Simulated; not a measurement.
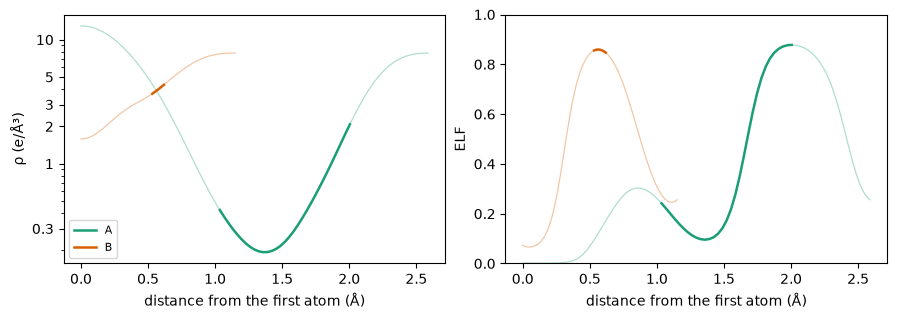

In12CO (slab). Valence charge density (pseudo) and electron localisation function along straight lines between neighbouring atoms. Thin, pale parts lie inside the atomic spheres.

Not relaxed (largest force 1.8 eV/Å).

These are results of Kohn-Sham DFT of a periodic cell, PBE, built-in PAW, not measurements.

The density is the valence pseudo-density of a PAW calculation; it isn't the true density close to the nuclei.

Q: Which curve belongs to which contact (C–O and In–O)? The first atom named is at distance zero.

A: Curve A: In–O (2.59 Å): the density is about 0.2 e/Å³ at the midpoint; the ELF is about 0.10 at the midpoint: no shared electron pair shows on this line. Curve B: C–O (1.15 Å): ρ at the midpoint is about 4 e/Å³; the ELF peaks at about 0.85 between the atoms.

Cost: the PBE single point behind this (14 atoms in its input) took 39 s of wall time on 4 threads of Arm Neoverse V2, with a peak memory of 2.5 GiB. The host was shared, so the time is rough. The program was a development build.
